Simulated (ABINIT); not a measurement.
# A GW chain in ABINIT: K2Se (Fm-3m)

Aim: the G0W0 gap of K2Se (Fm-3m) on LDA, step by step.

Program: ABINIT 10.8.3. Level of theory: LDA and many-body steps on it, plane waves. Results are calculated unless marked as measured.

**1. The structure**

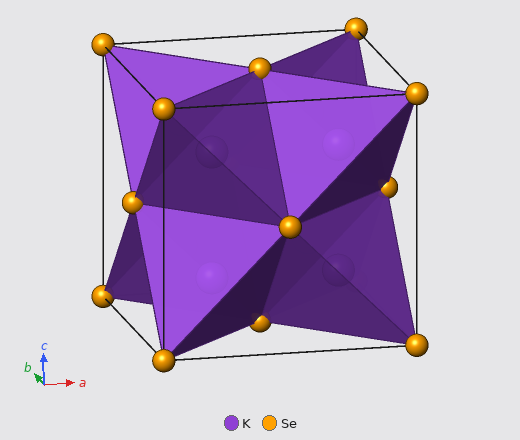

The cell as given, slightly off an axis (potassium purple, selenium orange). This picture shows the conventional cell, with its axes. Some periodic images of atoms are drawn too.

The cell and positions come from the Crystallography Open Database and are kept as given unless a step says otherwise.

**2. Ground state**

This step: ABINIT 10.8.3; DFT, LDA, plane waves, norm-conserving pseudopotentials.

The ground-state density comes first.

The input, run.abi:

```
acell 3*1.0 Angstrom
rprim 
  0.000000000000 3.838000000000 3.838000000000
  3.838000000000 0.000000000000 3.838000000000
  3.838000000000 3.838000000000 0.000000000000
ntypat 2
znucl 19 34
natom 3
typat 1 1 2
xred 
  0.250000000000 0.250000000000 0.250000000000
  0.750000000000 0.750000000000 0.750000000000
  0.000000000000 0.000000000000 0.000000000000
pp_dirpath "pseudos"
pseudos "K.upf, Se.upf"
ecut 48
ngkpt 6 6 6
nshiftk 1
shiftk 0 0 0
kptopt 1
chksymbreak 0
nband 26
occopt 1
tolvrs 1e-10
nstep 60
prtwf 0
optforces 0
optstress 0
indata_prefix "in"
outdata_prefix "out"
tmpdata_prefix "tmp"
```

Run with:

```console
$ OMP_NUM_THREADS=1 mpirun -n 4 abinit run.abi > log
```

Numbers of over 12 decimals in the logs are rounded to 6 here.

The log of the run:

```text
.Version 10.8.3 of ABINIT. v10.8.2 released Aug 2026.

 Symmetries : space group Fm -3 m (#225); Bravais cF (face-center cubic)
================================================================================
 Values of the parameters that define the memory need of the present run
     intxc =       0    ionmov =       0      iscf =       7    lmnmax =       6
     lnmax =       6     mgfft =      64  mpssoang =       3    mqgrid =    3001
     natom =       3  nloc_mem =       1    nspden =       1   nspinor =       1
    nsppol =       1      nsym =      48    n1xccc =    2501    ntypat =       2
    occopt =       1   xclevel =       1
-    mband =          26        mffmem =           1         mkmem =           4
       mpw =       12154          nfft =      262144          nkpt =          16
================================================================================
  Rough estimation (10% accuracy) of disk space for files :
================================================================================

--------------------------------------------------------------------------------
------------- Echo of variables that govern the present computation ------------
--------------------------------------------------------------------------------
 -outvars: echo values of preprocessed input variables --------
            acell      1.8897261259E+00  1.8897261259E+00  1.8897261259E+00 Bohr

      chksymbreak           0
             ecut      4.80000000E+01 Hartree
-          fftalg         312

              ixc       -1012
              kpt      0.00000000E+00  0.00000000E+00  0.00000000E+00
                       1.66666667E-01  0.00000000E+00  0.00000000E+00
                       3.33333333E-01  0.00000000E+00  0.00000000E+00
                       5.00000000E-01  0.00000000E+00  0.00000000E+00
                       1.66666667E-01  1.66666667E-01  0.00000000E+00
                       3.33333333E-01  1.66666667E-01  0.00000000E+00
                       5.00000000E-01  1.66666667E-01  0.00000000E+00
                      -3.33333333E-01  1.66666667E-01  0.00000000E+00
                      -1.66666667E-01  1.66666667E-01  0.00000000E+00
   [... 5 further rows ...]
                      -3.33333333E-01  3.33333333E-01  1.66666667E-01
                      -3.33333333E-01  5.00000000E-01  1.66666667E-01
         kptrlatt        6    0    0      0    6    0      0    0    6
          kptrlen      6.15417846E+01
P           mkmem           4
            natom           3
            nband          26
            ngfft          64      64      64
             nkpt          16
            nstep          60
             nsym          48
           ntypat           2
              occ      2.000000  2.000000  2.000000  2.000000  2.000000  2.000000
                       2.000000  2.000000  2.000000  2.000000  2.000000  2.000000
                       2.000000  2.000000  2.000000  2.000000  2.000000  2.000000
                       2.000000  2.000000  2.000000  0.000000  0.000000  0.000000
                       0.000000  0.000000
        optforces           0
        optstress           0
            prtwf           0
            rprim      0.0000000000E+00  3.8380000000E+00  3.8380000000E+00
[...]
spgroup         225

           tolvrs      1.00000000E-10

             xred      2.5000000000E-01  2.5000000000E-01  2.5000000000E-01
[...]
znucl       19.00000   34.00000

================================================================================

 chkinp: Checking input parameters for consistency.

================================================================================
== DATASET  1 ==================================================================
-   mpi_nproc: 4, omp_nthreads: 1 (-1 if OMP is not activated)

--- !DatasetInfo
iteration_state: {dtset: 1, }
dimensions: {natom: 3, nkpt: 16, mband: 26, nsppol: 1, nspinor: 1, nspden: 1, mpw: 12154, }
cutoff_energies: {ecut:  48.0, pawecutdg:  -1.0, }
electrons: {nelect:   4.20000000E+01, charge:   0.00000000E+00, occopt:   1.00000000E+00, tsmear:   1.00000000E-02, }

 Real(R)+Recip(G) space primitive vectors, cartesian coordinates (Bohr,Bohr^-1):
 R(1)=  0.0000000  7.2527689  7.2527689  G(1)= -0.0689392  0.0689392  0.0689392
 R(2)=  7.2527689  0.0000000  7.2527689  G(2)=  0.0689392 -0.0689392  0.0689392
 R(3)=  7.2527689  7.2527689  0.0000000  G(3)=  0.0689392  0.0689392 -0.0689392
 Unit cell volume ucvol=  7.6302982E+02 bohr^3
 Angles (23,13,12)=  6.00000000E+01  6.00000000E+01  6.00000000E+01 degrees

 getcut: wavevector=  0.0000  0.0000  0.0000  ngfft=  64  64  64
         ecut(hartree)=     48.000   => boxcut(ratio)=   2.00067

--- Pseudopotential description ------------------------------------------------
- K Generated using ONCVPSP code by D. R. Hamann
- 19.00000   9.00000  180309                  znucl, zion, pspdat
12 -1012 2 -1 2170                            pspcod,pspxc,lmax,lloc,mmax
     nproj     2     2     2
  pspatm : epsatm=    8.21740868
         --- l  ekb(1:nproj) -->
[...]
pspatm: atomic psp has been read  and splines computed

- Se Generated using ONCVPSP code by D. R. Hamann
- 34.00000  24.00000  180309                  znucl, zion, pspdat
12 -1012 2 -1 1198                            pspcod,pspxc,lmax,lloc,mmax
     nproj     2     2     2
  pspatm : epsatm=   25.89836092
         --- l  ekb(1:nproj) -->
[...]
pspatm: atomic psp has been read  and splines computed

   1.77799349E+03                                ecore*ucvol(ha*bohr**3)
--------------------------------------------------------------------------------

_setup2: Arith. and geom. avg. npw (full set) are   12118.699   12118.679

================================================================================

--- !BeginCycle
iteration_state: {dtset: 1, }
solver: {iscf: 7, nstep: 60, nline: 4, wfoptalg: 0, }
tolerances: {tolvrs: 1.00E-10, }

     iter   Etot(hartree)      deltaE(h)  residm     vres2
 ETOT  1  -397.95425252476    -3.980E+02 1.955E+00 4.825E+02
 ETOT  2  -401.12832886378    -3.174E+00 3.816E-02 3.616E+03
 ETOT  3  -401.34474532175    -2.164E-01 5.532E-03 1.212E+03
 ETOT  4  -401.44201855179    -9.727E-02 1.253E-02 2.653E+01
 ETOT  5  -401.44149086925     5.277E-04 1.473E-03 3.195E+01
 ETOT  6  -401.44350604923    -2.015E-03 8.971E-04 3.694E+00
 ETOT  7  -401.44375898340    -2.529E-04 4.512E-04 3.443E-01
 ETOT  8  -401.44378023597    -2.125E-05 6.257E-04 5.989E-02
 ETOT  9  -401.44378466794    -4.432E-06 1.852E-04 7.841E-04
 ETOT 10  -401.44378473065    -6.271E-08 3.892E-04 2.395E-06
 ETOT 11  -401.44378473090    -2.476E-10 8.631E-05 1.000E-07
 ETOT 12  -401.44378473086     3.888E-11 1.858E-04 7.097E-09
 ETOT 13  -401.44378473084     2.035E-11 4.312E-05 8.069E-10
 ETOT 14  -401.44378473089    -5.275E-11 7.932E-05 1.589E-11

 At SCF step   14       vres2   =  1.59E-11 < tolvrs=  1.00E-10 =>converged.

--- !ResultsGS
iteration_state: {dtset: 1, }
comment   : Summary of ground state results
lattice_vectors:
- [  0.0000000,   7.2527689,   7.2527689, ]
- [  7.2527689,   0.0000000,   7.2527689, ]
- [  7.2527689,   7.2527689,   0.0000000, ]
lattice_lengths: [  10.25696,   10.25696,   10.25696, ]
lattice_angles: [ 60.000,  60.000,  60.000, ] # degrees, (23, 13, 12)
lattice_volume:   7.6302982E+02
convergence: {deltae: -5.275E-11, res2:  1.589E-11, residm:  7.932E-05, diffor:  0.000E+00, }
etotal    :  -4.01443785E+02
entropy   :   0.00000000E+00
fermie    :   4.89749087E-02
cartesian_stress_tensor: null
pressure_GPa: null
xred      :
- [  2.5000E-01,   2.5000E-01,   2.5000E-01,  K]
- [  7.5000E-01,   7.5000E-01,   7.5000E-01,  K]
- [  0.0000E+00,   0.0000E+00,   0.0000E+00, Se]
cartesian_forces: null
force_length_stats: {min: null, max: null, mean: null, }

 Integrated electronic density in atomic spheres:
 ------------------------------------------------
 Atom  Sphere_radius  Integrated_density
[...]
2        2.00000          6.90785972
    3        2.00000         21.23082478
================================================================================

 ----iterations are completed or convergence reached----

 Mean square residual over all n,k,spin=   46.940E-08; max=  79.319E-06
 reduced coordinates (array xred) for    3 atoms
       0.250000000000      0.250000000000      0.250000000000
       0.750000000000      0.750000000000      0.750000000000
       0.000000000000      0.000000000000      0.000000000000
 rms dE/dt=  0.0000E+00; max dE/dt=  0.0000E+00; dE/dt below (all hartree)
    1       0.000000000000      0.000000000000      0.000000000000
    2       0.000000000000      0.000000000000      0.000000000000
    3       0.000000000000      0.000000000000      0.000000000000

 cartesian coordinates (angstrom) at end:
    1      1.919000     1.919000     1.919000
    2      5.757000     5.757000     5.757000
    3      0.000000     0.000000     0.000000
 length scales=  1.889726125908  1.889726125908  1.889726125908 bohr
              =  1.000000000000  1.000000000000  1.000000000000 angstroms
 prteigrs : about to open file out_EIG
 Fermi (or HOMO) energy (hartree) =   0.04897   Average Vxc (hartree)=  -0.28737
 Eigenvalues (hartree) for nkpt=  16  k points:
 kpt#   1, nband= 26, wtk=  0.00463, kpt=  0.0000  0.0000  0.0000 (reduced coord)
  -7.45944   -5.25567   -5.25567   -5.25567   -1.60633   -1.60633   -1.60633   -1.60626
  -1.60626   -1.01655   -1.01440   -0.42026   -0.42026   -0.42026   -0.41332   -0.41332
  -0.41332   -0.32229    0.04377    0.04377    0.04377    0.11863    0.23849    0.23849
   0.31191    0.31191
 prteigrs : prtvol=0 or 1, do not print more k-points.

--- !EnergyTerms
iteration_state     : {dtset: 1, }
comment             : Components of total free energy in Hartree
kinetic             :  1.66491938988122E+02
hartree             :  1.86176887906018E+02
xc                  : -4.47960356889034E+01
Ewald energy        : -1.46600480852695E+02
psp_core            :  2.33017563606370E+00
local_psp           : -4.85425127639007E+02
non_local_psp       : -7.96211430804871E+01
total_energy        : -4.01443784730889E+02
total_energy_eV     : -1.09238418823607E+04
band_energy         : -7.19859541356253E+01

== END DATASET(S) ==============================================================
================================================================================

 -outvars: echo values of variables after computation  --------
           etotal     -4.0144378473E+02
            nband          26
             nkpt          16
          spgroup         225
 [... the other variables as echoed above ...]

 Calculation completed.
```

Wall time 58 s (4 MPI ranks of Arm Neoverse V1, shared host); peak memory 0.55 GiB; 3.9 min of CPU time.

This step gave:

```yaml
total_energy: -10923.8419 eV
gap: 1.896 eV
k_of_the_valence_top: 0.5, 0.5, 0
k_of_the_conduction_bottom: 0, 0, 0
least_direct_gap: 2.037 eV
```

The gap is indirect, with the least direct gap 0.14 eV higher.

(Part 1 of 3 ends here.)

[Paths, hosts, dates, memory and timing lines, banners, echoed tables and standing remarks are left out of the program output.]

[Logs are printed without paths, hosts, clocks, repeated set-up lines and the standing remarks that a program may print on its own settings, such as how far it seeks lower states.]

[Runs of the session that timed out or met a known fault of the program may be left out.]

[Hosts, paths, dates, database ids (printed as entryN), source tags and the programs' standing remarks are cut or masked in the printed files.]

[G0W0 gaps are taken among the corrected bands and points alone; a level outside them can change the order at an edge.]

[Where the unnamed code stands beside ABINIT at settings called matched, ABINIT's density can come from a denser mesh and the files from another edition; pairs whose starting gaps differed by over 0.03 eV were left out, so agreement reads better than it is.]
